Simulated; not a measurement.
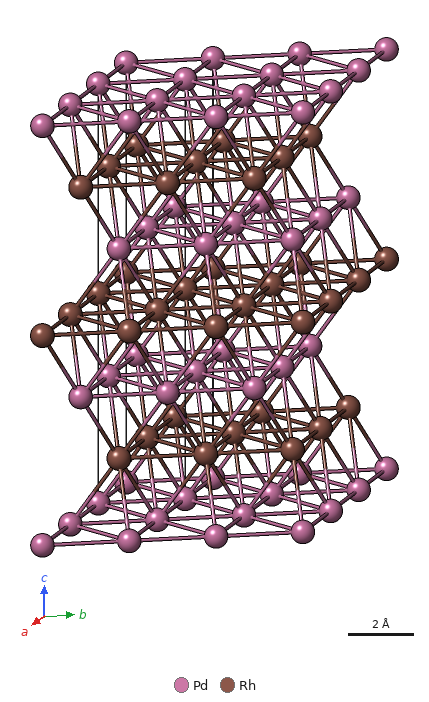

Figure 1. The structure as given in the input (ball-and-stick view of the cell 3 times as large as that of the calculation, set on its symmetry axes, repeated 3 × 3 × 1, seen slightly off an axis). An atom can appear more than once, as a periodic image. Near neighbours in the periodic cell (some may lie outside the picture): Pd has 6 Pd at 2.76 Å and 6 Rh at 2.75 Å; Rh has 6 Pd at 2.75 Å and 6 Rh at 2.76 Å.

Single-point calculation of PdRh

- system: PdRh (2 atoms in the cell)
- method: DFT PBEsol, scalar-relativistic, plane waves, PAW, no spin polarisation

The structure derives from a Materials Project entry.

**Input**
```yaml
crystal:
  lattice:
    - [1.3792149729, 0.7962901359, 4.4952460509]
    - [-1.3792149729, 0.7962901359, 4.4952460509]
    - [0.0, -1.5925802718, 4.4952460509]
  atoms:
    - { symbol: Pd, position: [0.0, 0.0, 0.0] }
    - { symbol: Rh, position: [0.5, 0.5, 0.5] }
basis:
  ecutwfc: 420
kpoints:
  mp_grid: { grid: [6, 6, 6] }
hamiltonian:
  xc: pbesol
scf:
  occupations: { method: gaussian, width: 0.1 }
output:
  forces: true
  stress: true
  eigenvalues: true
```

Run on 1 thread of Intel Xeon (Granite Rapids), 144 GiB of memory available, shared host.

Launch command:
```bash
dft run input.yaml --threads 1 --pin off --max-ram 1228MiB --backend cpu --events-out ev --progress --plain --runs-dir out
```

**The program's output**
```
basis.fft_grid_basis auto: the FFT boxes are laid along the combinations [[1, 0, -1], [0, 1, -1], [0, 0, 1]] of the cell's own vectors, 2.758, 2.758 and 4.769 Å long. The dense box has 20×20×32 points. Along the cell's own vectors, as sized, it would have 32×32×32, 2.56 times as many. Of the 12 symmetry operations that the crystal satisfies within crystal.symmetry.tolerance (time reversal apart; of a slab, those that keep its plane) the dense box along the cell's own vectors carries 12, and the one as laid loses 8 of those. basis.fft_grid_basis: typed keeps the cell's own vectors: state it where this run's energies or levels are differenced outside the engine with another run's, or held beside a run that keeps those vectors.
Engine: dft, x86_64-unknown-linux-gnu
Pseudopotentials: kind: paw
Pseudopotential: Pd, paw, valence charge 18, recommended cutoff 420 eV (normal), Pd.paw
Pseudopotential: Rh, paw, valence charge 17, recommended cutoff 420 eV (normal), Rh.paw
Functional definition: PBEsol
  exchange = pbesol_x
  correlation = pbesol_c
Crystal: 2 atoms, lattice volume = 29.622 Å³
Basis set: ecut = 420 eV, 555 PW (Γ), FFT grids on a1−a3, a2−a3, a3, exchange–correlation on 40×40×64 points (8 copies of the dense FFT grid, shifted against one another)
Bands: 22, of which v1, the nominal top of the filled ones, is band 18 counted from 1 (17 counted from 0)
Symmetry: 12 space group operations
Space group: R-3m (ITA 166), of the structure as read, at distance tolerance 3.1e-5 Å
k-points: 32 of 216
Non-local potential: Pd, projectors of the file, l = 0: 2, l = 1: 2, l = 2: 2, l = 3: 1
Non-local potential: Rh, projectors of the file, l = 0: 3, l = 1: 2, l = 2: 2, l = 3: 1
PAW form: soft (Blöchl's): semilocal exchange-correlation on the pseudo side does not see the compensation charge
PAW frozen core: Pd, regenerated for the run's functional, and the local potential with it (the file was generated under x = pbe(κ = 0.804, μ = 0.2195149727645171), c = pbe(β = 0.06672455060314922))
PAW frozen core: Rh, regenerated for the run's functional, and the local potential with it (the file was generated under x = pbe(κ = 0.804, μ = 0.2195149727645171), c = pbe(β = 0.06672455060314922))
PAW one-centre angular grid: Pd, 590 points (default); XC on 64 Gauss nodes
PAW one-centre angular grid: Rh, 590 points (default); XC on 64 Gauss nodes
Initial density: superposition of atomic densities (neutral atoms: chi_scale 0, normalization atom), corrected by the library's trained network
Initial wavefunctions: pseudopotential atomic-orbital guess
Functional: x = pbesol(κ = 0.804, μ = 0.12345679012345678), c = pbesol(β = 0.046)
SCF iter   1: F=—  HF=-13245.148985 eV  |F-HF|=—  |Δ(HF+E_count)|=         —  Δρ=2.26e-2  dr2=1.98e-1  ethr=1.77e-3  ⟨swp⟩=5.1  Hψ=3232  notcnv=0
preconditioner: auto → Kerker (q_TF=auto, 2.805 Å⁻¹)  [metal: Δε(μ)=0.007 eV  Ē_g=8.909 eV  σ=0.100 eV  W_gap=0.04  n_scr=16 (ndim 8)  ℏωp=29.7 eV  f_vac=0.000  D(μ)=4.58/eV (n_scr^D=66)]
SCF iter   2: F=—  HF=-13245.130846 eV  |F-HF|=—  |Δ(HF+E_count)|=   1.81e-2  Δρ=7.93e-3  dr2=3.05e-2  ethr=5.66e-4  ⟨swp⟩=1.2  Hψ=967  notcnv=0
SCF iter   3: F=—  HF=-13245.127078 eV  |F-HF|=—  |Δ(HF+E_count)|=   3.77e-3  Δρ=2.29e-3  dr2=2.53e-3  ethr=8.70e-5  ⟨swp⟩=1.0  Hψ=697  notcnv=0
SCF iter   4: F=—  HF=-13245.126734 eV  |F-HF|=—  |Δ(HF+E_count)|=   3.44e-4  Δρ=5.04e-4  dr2=1.94e-4  ethr=7.23e-6  ⟨swp⟩=1.0  Hψ=697  notcnv=0
SCF iter   5: F=—  HF=-13245.126713 eV  |F-HF|=—  |Δ(HF+E_count)|=   2.08e-5  Δρ=1.48e-4  dr2=1.11e-5  ethr=5.56e-7  ⟨swp⟩=1.0  Hψ=697  notcnv=0
SCF iter   6: F=—  HF=-13245.126724 eV  |F-HF|=—  |Δ(HF+E_count)|=   1.15e-5  Δρ=4.02e-5  dr2=4.65e-7  ethr=3.18e-8  ⟨swp⟩=1.0  Hψ=697  notcnv=0
SCF iter   7: F=-13245.126724 eV  HF=-13245.126724 eV  |F-HF|=2.97e-8  |Δ(HF+E_count)|=   1.18e-7  Δρ=1.39e-5  dr2=4.54e-8  ethr=2.86e-10  ⟨swp⟩=5.1  Hψ=2736  notcnv=0
SCF 1 converged in 7 iterations: F = -13245.126724 eV  dr2 = 4.54e-8
  greatest PAW one-centre occupation: 1.000 electrons in one spin orbital (limit 2), on the Rh atom at site 1 (counted from 0), in its partial waves of l = 0
```

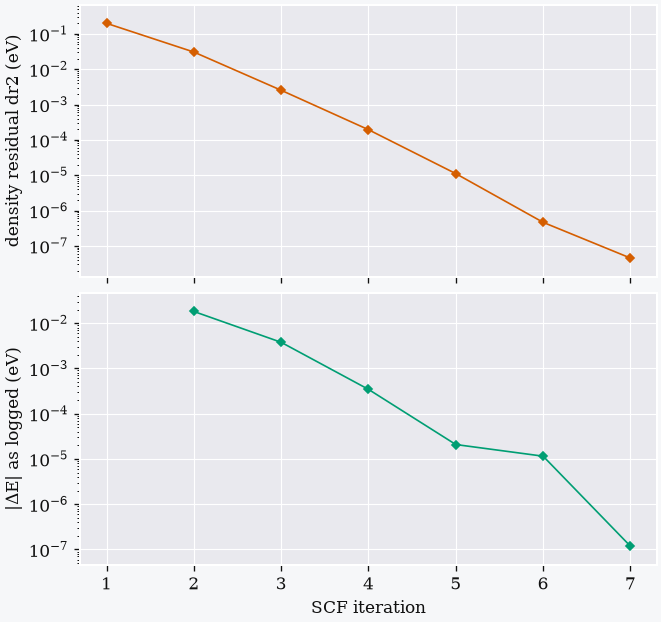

Figure 2. Convergence of the self-consistent field: density residual dr2 and size of the energy change against the SCF iteration. The residual falls at every step.

```
SCF converged after 7 iterations
Free energy (F): -13245.126724 eV
Harris-Foulkes:  -13245.126724 eV  (|F-HF|=2.97e-8)
Internal energy: -13245.104186 eV  (E = F + TS)
E sigma→0 (E₀):  -13245.115455 eV
Entropy (-TS):   -0.022538 eV (-11.269 meV/atom)
Fermi energy:    19.838371 eV
--- Per-component energies (eV) ---
  E_band       = -260.185941
  E_kinetic    = 1083.194679
  E_local      = -3411.249928  (includes V_loc(G=0)·N_el)
  E_nonlocal   = 575.598886
  E_hartree    = 1290.201507
  E_xc         = -387.086457
  E_vxc        = -487.523747  (∫ρ·V_xc dr)
  E_paw        = -7208.219950  (= ΣΔE_a)
  E_vpaw       = -600.609590  (= ΣTr[D̂ρ^β])
  E_aug_tail   = 0.001113  (compensation charges beyond the density's cutoff)
  E_ewald      = -5188.122759
  E_core_change = 0.578724  (= ΣΔE_core)
  E_smearing   = -0.022538  (= −TS)
  E_closure    = -0.000000  (closes the sum)
  Σ components = -13245.126724   (vs F -13245.126724, Δ=0.00e0)
--- Forces (eV/Å), atoms counted from 1 ---
  atom   1  Pd     0.00000000     0.00000000     0.00000000
  atom   2  Rh     0.00000000     0.00000000     0.00000000
  max |Σ_I F_I| component: 7.70e-29 eV/Å
--- Stress (GPa, compression-positive) ---
      -11.622382       0.000000      -0.000000
        0.000000     -11.622382      -0.000000
       -0.000000      -0.000000     -12.418023
  P = ⅓ Tr σ = -11.8876 GPa (-118.876 kbar)
--- Band table (eV; the first three rows and the last of 32) ---
  k-point 0: bands = ["-64.5164", "-58.4670", "-30.3496", "-30.0413", "-30.0413", "-26.3107", "-26.1466", "-26.1466", "12.4910", "14.3927", "16.8288", "16.8288", "17.0402", "17.1155", "17.1155", "18.7341", "18.7341", "20.1647", "20.1647", "20.6944", "27.4110", "35.6050"]
  k-point 1: bands = ["-64.5076", "-58.4536", "-30.3366", "-30.1186", "-30.0602", "-26.3004", "-26.2560", "-26.1731", "13.3779", "15.0242", "16.4422", "16.6213", "17.2796", "17.3625", "17.5279", "17.9617", "18.4660", "18.9519", "19.9136", "23.5458", "27.6234", "35.3898"]
  k-point 2: bands = ["-64.4899", "-58.4268", "-30.3105", "-30.2713", "-30.0979", "-26.4711", "-26.2795", "-26.2257", "14.9532", "15.3972", "15.9719", "16.2952", "16.9871", "17.3715", "17.7642", "18.5497", "19.4727", "19.5955", "19.9223", "25.9080", "28.8968", "30.8907"]
  k-point 31: bands = ["-64.5162", "-58.4673", "-30.3374", "-30.0411", "-30.0411", "-26.3287", "-26.1470", "-26.1470", "14.1606", "14.2787", "16.6991", "17.0800", "17.0800", "17.1644", "17.6338", "17.6338", "18.4399", "18.4399", "19.3715", "19.3715", "34.0346", "34.5658"]
```

**Key numbers**

| quantity | value |
| --- | --- |
| outcome | converged |
| space group (tolerance 0.01 Å) | R-3m (166) |
| electrons treated | 35 |
| free energy | −13245.1267 eV |
| Fermi energy | 19.838 eV |
| gap on the k-point mesh | none (metallic) |
| pressure | −11.89 GPa |
| largest force (length of the vector) | under 0.001 eV/Å |
| wall time | 0.85 s |
| peak memory | 0.35 GiB |

**Remarks**

The cell is under a tension of 11.9 GPa at this level, so it is not at its equilibrium volume.
